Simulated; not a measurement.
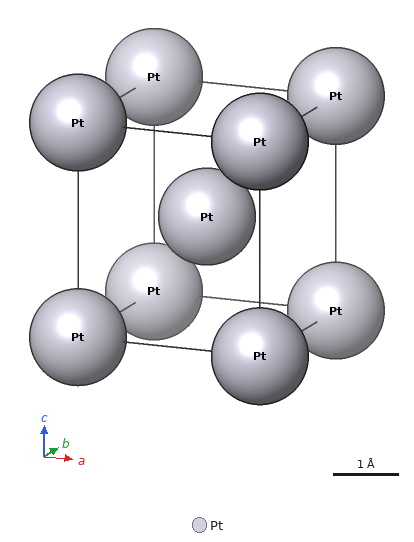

**Figure 1.** The input geometry (spheres-only view of the cell 2 times as large as that of the calculation, set on its symmetry axes, seen slightly off an axis).

## Run report: Pt (charge +4), single-point calculation

- system: Pt (1 atom in the cell, total charge +4)
- method: DFT, PBE, plane waves, PAW, no spin polarisation

The structure derives from a Materials Project entry. Some settings of this run were made unusual or wrong on purpose.

The input
```yaml
crystal:
  lattice:
    - [-1.5208512, 1.5208512, 1.7109576]
    - [1.5208512, -1.5208512, 1.7109576]
    - [1.5208512, 1.5208512, -1.7109576]
  atoms:
    - { symbol: Pt, position: [0.0, 0.0, 0.0] }
basis:
  ecutwfc: 420
kpoints:
  mp_grid: { grid: [22, 22, 22] }
hamiltonian:
  xc: pbe
scf:
  occupations: { method: gaussian, width: 0.15 }
  max_iter: 75
output:
  forces: true
  eigenvalues: true
  stress: true
total_charge: 4
```

Run on 1 thread of Arm Neoverse V1, 24 GiB of memory available, shared host.

Run as:
```bash
dft run input.yaml --threads 1 --pin off --max-ram 2560MiB --backend cpu --events-out ev --progress --plain --runs-dir out
```

Log
```
Engine: dft, aarch64-unknown-linux-gnu
Pseudopotentials: kind: paw
Pseudopotential: Pt, paw, valence charge 18, recommended cutoff 420 eV (normal), Pt.paw
Functional definition: PBE
  parameter kappa = 0.804
  parameter beta = 0.06672455060314922
  exchange = pbe_x(kappa = kappa, mu = beta*pi^2/3)
  correlation = pbe_c(beta = beta)
Crystal: 1 atoms, lattice volume = 15.830 Å³
Basis set: ecut = 420 eV, 329 PW (Γ), exchange–correlation on 40×40×40 points (8 copies of the dense FFT grid, shifted against one another)
Bands: 11, of which v1, the nominal top of the filled ones, is band 7 counted from 1 (6 counted from 0)
Symmetry: 16 space group operations
Space group: I4/mmm (ITA 139), of the structure as read, at distance tolerance 2.5e-5 Å
k-points: 834 of 10648
Non-local potential: Pt, projectors of the file, l = 0: 3, l = 1: 2, l = 2: 2, l = 3: 1
PAW form: soft (Blöchl's): semilocal exchange-correlation on the pseudo side does not see the compensation charge
PAW one-centre angular grid: Pt, 590 points (default); XC on 64 Gauss nodes
Initial density: superposition of atomic densities (neutral atoms scaled as one to the charged cell's electrons: chi_scale 0, normalization atom), corrected by the library's trained network
Initial wavefunctions: pseudopotential atomic-orbital guess
Functional: x = pbe(κ = 0.804, μ = 0.2195149727645171), c = pbe(β = 0.06672455060314922)
SCF iter   1: F=—  HF=-12623.617232 eV  |F-HF|=—  |Δ(HF+E_count)|=         —  Δρ=6.10e-1  dr2=4.76e1  ethr=1.77e-3  ⟨swp⟩=5.0  Hψ=63048  notcnv=0
preconditioner: auto → none  [metal: Δε(μ)=0.001 eV  Ē_g=9.539 eV  σ=0.150 eV  W_gap=0.00  n_scr=0 (ndim 8)  ℏωp=22.9 eV  f_vac=0.000  D(μ)=6.90/eV (n_scr^D=184)]
SCF iter   2: F=—  HF=-12600.852429 eV  |F-HF|=—  |Δ(HF+E_count)|=    2.28e1  Δρ=6.40e-2  dr2=5.24e-1  ethr=1.77e-3  ⟨swp⟩=4.4  Hψ=38788  notcnv=0
SCF iter   3: F=—  HF=-12601.296929 eV  |F-HF|=—  |Δ(HF+E_count)|=   4.44e-1  Δρ=2.05e-2  dr2=3.52e-2  ethr=1.77e-3  ⟨swp⟩=2.8  Hψ=21524  notcnv=0
SCF iter   4: F=—  HF=-12601.478666 eV  |F-HF|=—  |Δ(HF+E_count)|=   1.82e-1  Δρ=8.63e-3  dr2=8.50e-3  ethr=2.51e-4  ⟨swp⟩=2.0  Hψ=18932  notcnv=0
SCF iter   5: F=—  HF=-12601.486889 eV  |F-HF|=—  |Δ(HF+E_count)|=   8.22e-3  Δρ=5.20e-3  dr2=3.70e-3  ethr=6.07e-5  ⟨swp⟩=2.0  Hψ=13917  notcnv=0
SCF iter   6: F=—  HF=-12601.486074 eV  |F-HF|=—  |Δ(HF+E_count)|=   8.15e-4  Δρ=1.54e-3  dr2=1.48e-4  ethr=2.65e-5  ⟨swp⟩=2.0  Hψ=11927  notcnv=0
SCF iter   7: F=—  HF=-12601.486050 eV  |F-HF|=—  |Δ(HF+E_count)|=   2.35e-5  Δρ=4.54e-4  dr2=3.08e-5  ethr=1.06e-6  ⟨swp⟩=1.1  Hψ=9282  notcnv=0
SCF iter   8: F=—  HF=-12601.486037 eV  |F-HF|=—  |Δ(HF+E_count)|=   1.30e-5  Δρ=8.79e-5  dr2=1.15e-6  ethr=2.20e-7  ⟨swp⟩=2.3  Hψ=11560  notcnv=0
SCF iter   9: F=-12601.486037 eV  HF=-12601.486037 eV  |F-HF|=2.73e-11  |Δ(HF+E_count)|=   3.77e-7  Δρ=1.86e-6  dr2=1.61e-10  ethr=7.14e-10  ⟨swp⟩=6.0  Hψ=51345  notcnv=0
SCF 1 converged in 9 iterations: F = -12601.486037 eV  dr2 = 1.61e-10
  greatest PAW one-centre occupation: 1.000 electrons in one spin orbital (limit 2), on the Pt atom at site 0 (counted from 0), in its partial waves of l = 0
```

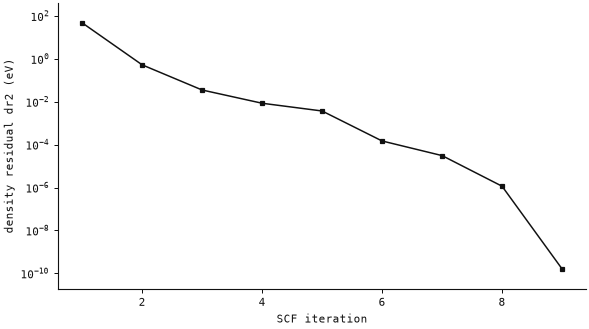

**Figure 2.** Convergence of the self-consistent field: density residual dr2 against the SCF iteration. The residual falls at every step.

```
SCF converged after 9 iterations
Free energy (F): -12601.486037 eV
Harris-Foulkes:  -12601.486037 eV  (|F-HF|=2.73e-11)
Internal energy: -12601.450041 eV  (E = F + TS)
E sigma→0 (E₀):  -12601.468039 eV
Entropy (-TS):   -0.035996 eV (-35.996 meV/atom)
Fermi energy:    17.707684 eV
--- Per-component energies (eV) ---
  E_band       = -278.333267
  E_kinetic    = 522.015621
  E_local      = -1450.998534  (includes V_loc(G=0)·N_el)
  E_nonlocal   = 159.531362
  E_hartree    = 490.595819
  E_xc         = -212.030795
  E_vxc        = -237.559997  (∫ρ·V_xc dr)
  E_paw        = -9427.336263  (= ΣΔE_a)
  E_vpaw       = -252.513648  (= ΣTr[D̂ρ^β])
  E_aug_tail   = 0.000169  (compensation charges beyond the density's cutoff)
  E_ewald      = -2683.227418
  E_smearing   = -0.035996  (= −TS)
  E_closure    = -0.000000  (closes the sum)
  E_deformation_potential = 110.314551  (in the stress; not in F)
  Σ components = -12601.486037   (vs F -12601.486037, Δ=0.00e0)
--- Forces (eV/Å), atoms counted from 1 ---
  atom   1  Pt    -0.00000000    -0.00000000     0.00000000
  max |Σ_I F_I| component: 2.12e-31 eV/Å
--- Stress (GPa, compression-positive) ---
      -22.809332       0.000000       0.000000
        0.000000     -22.809332      -0.000000
        0.000000      -0.000000     -23.745179
  P = ⅓ Tr σ = -23.1213 GPa (-231.213 kbar)
--- Band table (eV; the first three rows and the last of 834) ---
  k-point 0: bands = ["-81.7009", "-35.4469", "-35.4469", "-35.4212", "15.3595", "16.2197", "16.2197", "16.8633", "17.8257", "18.5448", "41.0806"]
  k-point 1: bands = ["-81.7004", "-35.4524", "-35.4473", "-35.4236", "15.4476", "16.1936", "16.2756", "16.8622", "17.8395", "18.5252", "41.1874"]
  k-point 2: bands = ["-81.6991", "-35.4683", "-35.4483", "-35.4306", "15.6943", "16.1183", "16.4412", "16.8708", "17.8802", "18.4760", "41.5019"]
  k-point 833: bands = ["-81.6626", "-35.6721", "-35.6313", "-35.6313", "15.0583", "15.2122", "19.1374", "19.3648", "19.3648", "29.8882", "33.3186"]
```

What the run reported

| quantity | value |
| --- | --- |
| outcome | converged |
| space group (tolerance 0.01 Å) | I4/mmm (139) |
| electrons treated | 14 |
| free energy | −12601.4860 eV |
| Fermi energy | 17.708 eV |
| gap on the k-point mesh | none (metallic) |
| pressure | −23.12 GPa |
| largest force (length of the vector) | under 0.001 eV/Å |
| wall time | 13 s |
| peak memory | 0.41 GiB |

A setting was made wrong on purpose: a charge that the system can't hold (`total_charge`). The cell cannot bind or give up so many electrons; the background charge dominates. The program still converged, but the numbers can't be taken as results for the intended system.
